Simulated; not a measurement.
# C2H6S2: one molecule under many settings

How do the results and run time of C2H6S2 respond when the settings are drawn wide?

The runs use an electronic-structure code, Gaussian basis; the settings change from run to run.

## Step 1: The molecule

An earlier PBE0-D4 in a triple-zeta def2 set relaxation fixed the geometry.

SMILES `CCSS`, 10 atoms, charge 0, spin multiplicity 1.

Atoms are counted from 1 here; the program's logs count them from 0.

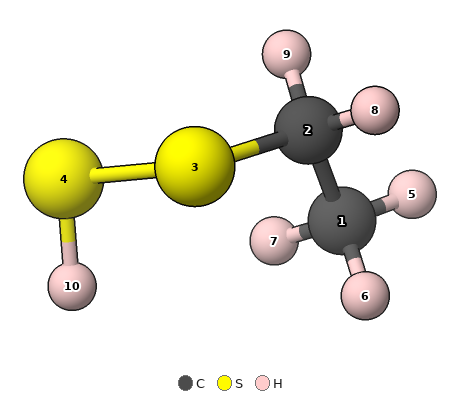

The structure; carbon dark grey, sulfur yellow, hydrogen pink; atoms are numbered from 1 in the order of the file.

## Step 2: r2SCAN50/6-31++G**

This run has multiplicity 3.

Input file in.yaml:

```yaml
crystal:
  periodic: [false, false, false]
  atoms:
    - {symbol: C, position_ang: [-1.002213, 0.465263, -0.026908]}
    - {symbol: C, position_ang: [-0.248676, -0.711079, 0.549634]}
    - {symbol: S, position_ang: [1.515257, -0.403231, 0.832119]}
    - {symbol: S, position_ang: [2.269177, -0.222977, -1.052008]}
    - {symbol: H, position_ang: [-2.061801, 0.221544, -0.142286]}
    - {symbol: H, position_ang: [-0.917866, 1.341596, 0.618839]}
    - {symbol: H, position_ang: [-0.612474, 0.726166, -1.013292]}
    - {symbol: H, position_ang: [-0.616686, -0.970483, 1.548046]}
    - {symbol: H, position_ang: [-0.344435, -1.600234, -0.076561]}
    - {symbol: H, position_ang: [2.102918, 1.102334, -1.234483]}
basis:
  gaussian: {orbitals: "6-31++G**"}
magnetization: {spin_polarized: true, initial_magnetization: 2}
hamiltonian: {xc: {name: r2SCAN50}}
output: {forces: true}
```

Run with:

```
$ dft run in.yaml --threads 2 --pin off --events-out ev --progress --plain --max-ram 4352MiB
```

The log of the run, cut to the lines that bear on the results:

```text
Functional definition: r2SCAN50
  name "r2SCAN50"
  cite "Bursch, Neugebauer, Ehlert & Grimme, J. Chem. Phys. 156, 134105 (2022) doi:10.1063/5.0086040"
  cite "Furness, Kaplan, Ning, Perdew & Sun, J. Phys. Chem. Lett. 11, 8208 (2020) doi:10.1021/acs.jpclett.0c02405"
  cite "Furness, Kaplan, Ning, Perdew & Sun, J. Phys. Chem. Lett. 11, 9248 (2020) doi:10.1021/acs.jpclett.0c03077"
  parent r2scan
[...]
1070 factors; integrals over basis functions are off by at most 1.1e-3 eV
[...]
mean field -23834.35701166 eV, -875.8964646712 hartree, gradient 4.5e-5 eV, S^2 2.013122; 2 other end points of the search recorded, 0 dependent functions left out
[...]
reference -23834.35703960 eV, -875.8964656977 hartree; 26, 24 occupied and 94, 96 virtual orbitals, 1070 factors
Total energy: -23834.35703960 eV, -875.8964656977 hartree
Atom 0 at    -1.002213     0.465263    -0.026908 Å, force     0.142179     0.301996    -0.301802 eV/Å
Atom 1 at    -0.248676    -0.711079     0.549634 Å, force    -0.156367    -0.273988     1.124747 eV/Å
Atom 2 at     1.515257    -0.403231     0.832119 Å, force    -2.863295    -0.592838     6.157534 eV/Å
Atom 3 at     2.269177    -0.222977    -1.052008 Å, force     2.710767     0.980849    -6.726381 eV/Å
Atom 4 at    -2.061801     0.221544    -0.142286 Å, force     0.320990    -0.007472     0.101323 eV/Å
Atom 5 at    -0.917866     1.341596     0.618839 Å, force    -0.073755    -0.192608    -0.116925 eV/Å
Atom 6 at    -0.612474     0.726166    -1.013292 Å, force    -0.101177    -0.050820     0.203086 eV/Å
Atom 7 at    -0.616686    -0.970483     1.548046 Å, force    -0.178920     0.058021    -0.476922 eV/Å
Atom 8 at    -0.344435    -1.600234    -0.076561 Å, force     0.259790     0.201633    -0.094969 eV/Å
Atom 9 at     2.102918     1.102334    -1.234483 Å, force    -0.060211    -0.424773     0.130311 eV/Å
Dipole moment:    -0.712207     0.128518     0.348583 e Å
```

Wall time 15 s (2 threads of Arm Neoverse V1, shared host); peak memory 0.39 GiB.

Largest force 7.318 eV/Å, dipole 3.86 D, ⟨S²⟩ 2.013.

## Step 3: rPW86-PBE/6-31++G**

This run has density fitting with def2-universal-jkfit, D3(BJ) with three-body dispersion.

Edit in.yaml of step 2 so:

```diff
@@ -14,5 +14,3 @@
 basis:
-  gaussian: {orbitals: "6-31++G**"}
-magnetization: {spin_polarized: true, initial_magnetization: 2}
-hamiltonian: {xc: {name: r2SCAN50}}
-output: {forces: true}
+  gaussian: {orbitals: "6-31++G**", fitting: {mean_field: def2-universal-jkfit}}
+hamiltonian: {xc: {name: rPW86-PBE}, dispersion: d3bjatm}
```

Same command.

The log of the run:

```text
Functional definition: rPW86-PBE
  name "rPW86-PBE"
  cite "Murray, Lee & Langreth, J. Chem. Theory Comput. 5, 2754 (2009) doi:10.1021/ct900365q"
  cite "Perdew, Burke & Ernzerhof, Phys. Rev. Lett. 77, 3865 (1996) doi:10.1103/PhysRevLett.77.3865"
  parent pbe
  exchange = rpw86_x
  correlation = pbe_c
514 factors; integrals over basis functions are off by at most 3.1e-1 eV
mean field evaluation 1: about -23852.0920 eV, gradient 7.6e1 eV
mean field evaluation 2: about -23767.7469 eV, gradient 1.6e2 eV
mean field evaluation 4: about -23865.8021 eV, gradient 1.5e1 eV
mean field evaluation 8: about -23866.4442 eV, gradient 1.2e-1 eV
mean field evaluation 16: about -23866.4471 eV, gradient 2.5e-5 eV
mean field -23866.44705685 eV, -877.0757520803 hartree, gradient 2.5e-5 eV, S^2 0.000000; 0 other end points of the search recorded, 0 dependent functions left out
reference -23866.44723339 eV, -877.0757585682 hartree; 25, 25 occupied and 95, 95 virtual orbitals, 514 factors
Total energy: -23866.69139526 eV, -877.0847313514 hartree
```

Wall time 4.3 s (2 threads of Arm Neoverse V1, shared host).

## Step 4: BLYP/aug-cc-pVTZ

This run has unrestricted orbitals, the search for lower states set to light.

Edit in.yaml of step 3 so:

```diff
@@ -14,3 +14,5 @@
 basis:
-  gaussian: {orbitals: "6-31++G**", fitting: {mean_field: def2-universal-jkfit}}
-hamiltonian: {xc: {name: rPW86-PBE}, dispersion: d3bjatm}
+  gaussian: {orbitals: aug-cc-pVTZ}
+magnetization: {spin_polarized: true, initial_magnetization: 0}
+hamiltonian: {xc: {name: BLYP}}
+scf: {lower_state_search: light}
```

The command is unchanged.

The log of the run:

```text
Functional definition: BLYP
  name "BLYP"
  cite "Becke, Phys. Rev. A 38, 3098 (1988) doi:10.1103/PhysRevA.38.3098"
  cite "Lee, Yang & Parr, Phys. Rev. B 37, 785 (1988) doi:10.1103/PhysRevB.37.785"
  parameter beta = 0.0042
  parameter a = 0.04918
  parameter b = 0.132
  parameter c = 0.2533
  parameter d = 0.349
  exchange = b88_x(beta = beta)
  correlation = lyp_c(a = a, b = b, c = c, d = d)
1452 factors; their error is unknown
mean field evaluation 1: about -23827.9992 eV, gradient 5.7e1 eV
mean field evaluation 2: about -23734.0913 eV, gradient 1.2e2 eV
mean field evaluation 4: about -23842.2941 eV, gradient 1.3e1 eV
mean field evaluation 8: about -23843.2290 eV, gradient 1.2e-1 eV
mean field evaluation 16: about -23843.1751 eV, gradient 5.2e-3 eV
mean field -23843.17507540 eV, -876.2205225363 hartree, gradient 1.0e-5 eV, S^2 0.000000; 0 other end points of the search recorded, 0 dependent functions left out
reference -23843.17549095 eV, -876.2205378077 hartree; 25, 25 occupied and 305, 305 virtual orbitals, 1452 factors
Total energy: -23843.17549095 eV, -876.2205378077 hartree
```

Run time: 14 s. Hardware: 2 threads of Arm Neoverse V1, shared host; peak memory 0.64 GiB.

⟨S²⟩ 0.000.

## Step 5: LC-wPBE/aug-cc-pVDZ

Edit in.yaml of step 4 so:

```diff
@@ -14,5 +14,3 @@
 basis:
-  gaussian: {orbitals: aug-cc-pVTZ}
-magnetization: {spin_polarized: true, initial_magnetization: 0}
-hamiltonian: {xc: {name: BLYP}}
-scf: {lower_state_search: light}
+  gaussian: {orbitals: aug-cc-pVDZ}
+hamiltonian: {xc: {name: LC-wPBE}}
```

The command is unchanged.

The log of the run, cut to the lines that bear on the results:

```text
Functional definition: LC-wPBE
  name "LC-wPBE"
  cite "Vydrov & Scuseria, J. Chem. Phys. 125, 234109 (2006) doi:10.1063/1.2409292"
  cite "Heyd & Scuseria, J. Chem. Phys. 120, 7274 (2004) doi:10.1063/1.1668634"
  cite "Ernzerhof & Perdew, J. Chem. Phys. 109, 3313 (1998) doi:10.1063/1.476928"
  cite "Perdew, Burke & Ernzerhof, Phys. Rev. Lett. 77, 3865 (1996) doi:10.1103/PhysRevLett.77.3865"
  parent pbe
[...]
1532 factors; their error is unknown
788 factors; integrals over basis functions are off by at most 2.7e-5 eV
[...]
mean field -23835.67926695 eV, -875.9450566568 hartree, gradient 3.6e-5 eV, S^2 0.000000; 0 other end points of the search recorded, 0 dependent functions left out
reference -23835.67926696 eV, -875.9450566572 hartree; 25, 25 occupied and 129, 129 virtual orbitals, 1532 factors
Total energy: -23835.67926696 eV, -875.9450566572 hartree
```

It took 3.6 s on 2 threads of Arm Neoverse V1, shared host; peak memory 0.33 GiB.

## Step 6: PBE-QIDH/6-31G

This run has charge +1, multiplicity 2, relativity set to none.

Edit in.yaml of step 5 so:

```diff
@@ -14,3 +14,5 @@
 basis:
-  gaussian: {orbitals: aug-cc-pVDZ}
-hamiltonian: {xc: {name: LC-wPBE}}
+  gaussian: {orbitals: 6-31G}
+total_charge: 1
+magnetization: {spin_polarized: true, initial_magnetization: 1}
+hamiltonian: {xc: {name: PBE-QIDH}, pseudopotentials: {relativity: none}}
```

Same command.

The log of the run, cut to the lines that bear on the results:

```text
Functional definition: PBE-QIDH
  name "PBE-QIDH"
  cite "Brémond, Sancho-García, Pérez-Jiménez & Adamo, J. Chem. Phys. 141, 031101 (2014) doi:10.1063/1.4890314"
  cite "Perdew, Burke & Ernzerhof, Phys. Rev. Lett. 77, 3865 (1996) doi:10.1103/PhysRevLett.77.3865"
[...]
731 factors; integrals over basis functions are off by at most 2.8e-4 eV
[...]
mean field -23807.22575313 eV, -874.8994093102 hartree, gradient 4.7e-6 eV, S^2 0.755679; 2 other end points of the search recorded, 0 dependent functions left out
12 core orbitals not correlated: weight in the atoms' cores, before any rotation towards them, 1.000 or more for the frozen orbitals, at most 0.000 for the correlated occupied ones
reference -23807.22576175 eV, -874.8994096272 hartree; 13, 12 occupied and 31, 32 virtual orbitals, 731 factors
second order -8.70330829 eV of doubles, -0.00000000 eV of singles
Total energy: -23810.12686451 eV, -875.0060231873 hartree
```

It took 2.7 s on 2 threads of Arm Neoverse V1, shared host.

⟨S²⟩ 0.756.

## Step 7: BLYP/cc-pVTZ-DK

This run has D3(BJ) dispersion, high accuracy.

Edit in.yaml of step 6 so:

```diff
@@ -14,5 +14,5 @@
 basis:
-  gaussian: {orbitals: 6-31G}
-total_charge: 1
-magnetization: {spin_polarized: true, initial_magnetization: 1}
-hamiltonian: {xc: {name: PBE-QIDH}, pseudopotentials: {relativity: none}}
+  gaussian: {orbitals: cc-pVTZ-DK}
+hamiltonian: {xc: {name: BLYP}, dispersion: d3bj}
+accuracy: high
+output: {forces: true}
```

Launched as before.

The log of the run, cut to the lines that bear on the results:

```text
Functional definition: BLYP
  name "BLYP"
  cite "Becke, Phys. Rev. A 38, 3098 (1988) doi:10.1103/PhysRevA.38.3098"
  cite "Lee, Yang & Parr, Phys. Rev. B 37, 785 (1988) doi:10.1103/PhysRevB.37.785"
[...]
3815 factors; integrals over basis functions are off by at most 3.9e-9 eV
[...]
mean field -23903.48199282 eV, -878.4367608741 hartree, gradient 7.3e-8 eV, S^2 0.000000; 0 other end points of the search recorded, 0 dependent functions left out
[...]
reference -23903.48204841 eV, -878.4367629171 hartree; 25, 25 occupied and 187, 187 virtual orbitals, 3815 factors
Total energy: -23904.00392856 eV, -878.4559416587 hartree
Relativity: scalar
Atom 0 at    -1.002213     0.465263    -0.026908 Å, force    -0.177874     0.209644    -0.118056 eV/Å
Atom 1 at    -0.248676    -0.711079     0.549634 Å, force    -0.450617    -0.327717     0.049561 eV/Å
Atom 2 at     1.515257    -0.403231     0.832119 Å, force     0.412737    -0.005134     1.050353 eV/Å
Atom 3 at     2.269177    -0.222977    -1.052008 Å, force     0.459831    -0.237186    -0.861107 eV/Å
Atom 4 at    -2.061801     0.221544    -0.142286 Å, force    -0.154431    -0.016917    -0.025588 eV/Å
Atom 5 at    -0.917866     1.341596     0.618839 Å, force     0.004004     0.121895     0.075438 eV/Å
Atom 6 at    -0.612474     0.726166    -1.013292 Å, force     0.034897     0.046067    -0.119985 eV/Å
Atom 7 at    -0.616686    -0.970483     1.548046 Å, force    -0.059225    -0.041442     0.116294 eV/Å
Atom 8 at    -0.344435    -1.600234    -0.076561 Å, force    -0.034958    -0.109350    -0.074157 eV/Å
Atom 9 at     2.102918     1.102334    -1.234483 Å, force    -0.034364     0.360141    -0.092753 eV/Å
Dipole moment:    -0.351566     0.106372    -0.037891 e Å
```

Run time: 23 s. Hardware: 2 threads of Arm Neoverse V1, shared host; peak memory 1.1 GiB.

Largest force 1.129 eV/Å, dipole 1.77 D.

## Step 8: RPA/ANO-RCC-VTZP

Options: multiplicity 3, a point charge of 0.50 e beside it, correlated electrons set to all.

Edit in.yaml of step 7 so:

```diff
@@ -14,5 +14,5 @@
 basis:
-  gaussian: {orbitals: cc-pVTZ-DK}
-hamiltonian: {xc: {name: BLYP}, dispersion: d3bj}
-accuracy: high
-output: {forces: true}
+  gaussian: {orbitals: ANO-RCC-VTZP, point_charges: [{charge: 0.50, position_ang: [7.252, -0.557, 0.833]}]}
+magnetization: {spin_polarized: true, initial_magnetization: 2}
+hamiltonian: {xc: {name: HSE06}}
+correlation: {method: rpa, electrons: all}
```

The command is unchanged.

The log of the run, cut to the lines that bear on the results:

```text
Functional definition: HSE06
  name "HSE06"
  cite "Heyd, Scuseria & Ernzerhof, J. Chem. Phys. 118, 8207 (2003) doi:10.1063/1.1564060"
  cite "Krukau, Vydrov, Izmaylov & Scuseria, J. Chem. Phys. 125, 224106 (2006) doi:10.1063/1.2404663"
  cite "Heyd & Scuseria, J. Chem. Phys. 120, 7274 (2004) doi:10.1063/1.1668634"
  cite "Ernzerhof & Perdew, J. Chem. Phys. 109, 3313 (1998) doi:10.1063/1.476928"
  cite "Perdew, Burke & Ernzerhof, Phys. Rev. Lett. 77, 3865 (1996) doi:10.1103/PhysRevLett.77.3865"
  parent pbe
[...]
  # The whole range is PBE's own exchange, as in plane waves. The composition of these papers is wPBEh.
[...]
1243 factors; integrals over basis functions are off by at most 1.2e-3 eV
115 factors; integrals over basis functions are off by at most 1.6e-6 eV
[...]
mean field -23890.40018290 eV, -877.9560132266 hartree, gradient 8.7e-6 eV, S^2 2.009089; 5 other end points of the search recorded, 0 dependent functions left out
reference -23847.72132055 eV, -876.3875939642 hartree; 26, 24 occupied and 186, 188 virtual orbitals, 1243 factors
Total energy: -23881.18540903 eV, -877.6173765331 hartree
Relativity: scalar
```

Wall time 54 s (2 threads of Arm Neoverse V1, shared host); peak memory 0.97 GiB.

⟨S²⟩ 2.009.

## Step 9: RPA/x2c-TZVPPall

Edit in.yaml of step 8 so:

```diff
@@ -14,5 +14,4 @@
 basis:
-  gaussian: {orbitals: ANO-RCC-VTZP, point_charges: [{charge: 0.50, position_ang: [7.252, -0.557, 0.833]}]}
-magnetization: {spin_polarized: true, initial_magnetization: 2}
+  gaussian: {orbitals: x2c-TZVPPall}
 hamiltonian: {xc: {name: HSE06}}
-correlation: {method: rpa, electrons: all}
+correlation: {method: rpa}
```

The command is unchanged.

The log of the run, cut to the lines that bear on the results:

```text
Functional definition: HSE06
  name "HSE06"
  cite "Heyd, Scuseria & Ernzerhof, J. Chem. Phys. 118, 8207 (2003) doi:10.1063/1.1564060"
  cite "Krukau, Vydrov, Izmaylov & Scuseria, J. Chem. Phys. 125, 224106 (2006) doi:10.1063/1.2404663"
  cite "Heyd & Scuseria, J. Chem. Phys. 120, 7274 (2004) doi:10.1063/1.1668634"
  cite "Ernzerhof & Perdew, J. Chem. Phys. 109, 3313 (1998) doi:10.1063/1.476928"
  cite "Perdew, Burke & Ernzerhof, Phys. Rev. Lett. 77, 3865 (1996) doi:10.1103/PhysRevLett.77.3865"
  parent pbe
[...]
  # The whole range is PBE's own exchange, as in plane waves. The composition of these papers is wPBEh.
[...]
1344 factors; integrals over basis functions are off by at most 1.2e-3 eV
105 factors; integrals over basis functions are off by at most 4.5e-7 eV
[...]
mean field -23893.89659440 eV, -878.0845039794 hartree, gradient 8.6e-6 eV, S^2 0.000000; 0 other end points of the search recorded, 0 dependent functions left out
12 core orbitals not correlated: weight in the atoms' cores, before any rotation towards them, 1.000 or more for the frozen orbitals, at most 0.000 for the correlated occupied ones
reference -23851.20992900 eV, -876.5157979599 hartree; 13, 13 occupied and 205, 205 virtual orbitals, 1344 factors
Total energy: -23881.66699789 eV, -877.6350745972 hartree
Relativity: scalar
```

Wall time 9.5 s (2 threads of Arm Neoverse V1, shared host); peak memory 0.58 GiB.

## Step 10: All runs side by side

| level | charge | multiplicity | geometry | functions | energy (eV) | time |
| --- | --- | --- | --- | --- | --- | --- |
| r2SCAN50/6-31++G** | 0 | 3 | relaxed | 120 | -23834.357 | 15 s |
| rPW86-PBE/6-31++G** | 0 | 1 | relaxed | 120 | -23866.691 | 4.3 s |
| BLYP/aug-cc-pVTZ | 0 | 1 | relaxed | 330 | -23843.175 | 14 s |
| LC-wPBE/aug-cc-pVDZ | 0 | 1 | relaxed | 154 | -23835.679 | 3.6 s |
| PBE-QIDH/6-31G | 1 | 2 | relaxed | 56 | -23810.127 | 2.7 s |
| BLYP/cc-pVTZ-DK | 0 | 1 | relaxed | 212 | -23904.004 | 23 s |
| RPA/ANO-RCC-VTZP | 0 | 3 | relaxed, point charge | 212 | -23881.185 | 54 s |
| RPA/x2c-TZVPPall | 0 | 1 | relaxed | 230 | -23881.667 | 9.5 s |

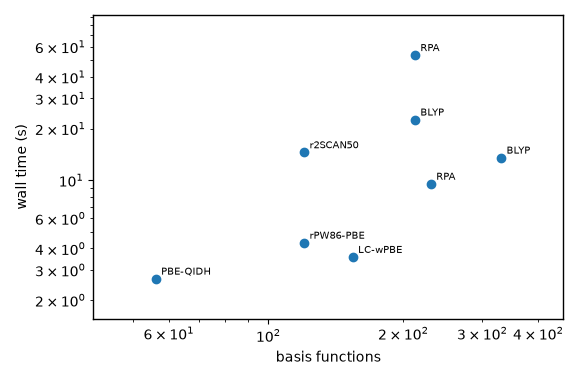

Wall time against the number of basis functions (shared host).

## Step 11: Outcome

| quantity | value |
| --- | --- |
| runs | 8 |
| quickest | PBE-QIDH/6-31G, 2.7 s |
| slowest | RPA/ANO-RCC-VTZP, 54 s |
| spread of total energies, same state and geometry | 68.3 eV |

In words: Run time spans a factor of 20, from PBE-QIDH/6-31G to RPA/ANO-RCC-VTZP. The jobs differ in tasks and options as well as level. The totals spread over 68 eV; they can't be compared across methods or bases. Some of these runs are scalar-relativistic and others not, which shifts the totals of all-electron atoms past neon by eV; core potentials, where a basis has them, take the core out of the total altogether. At the PBE0-D4/def2-TZVP geometry and in the same state, runs without warnings or point charges leave forces up to 1.13 eV/Å (BLYP/cc-pVTZ-DK).
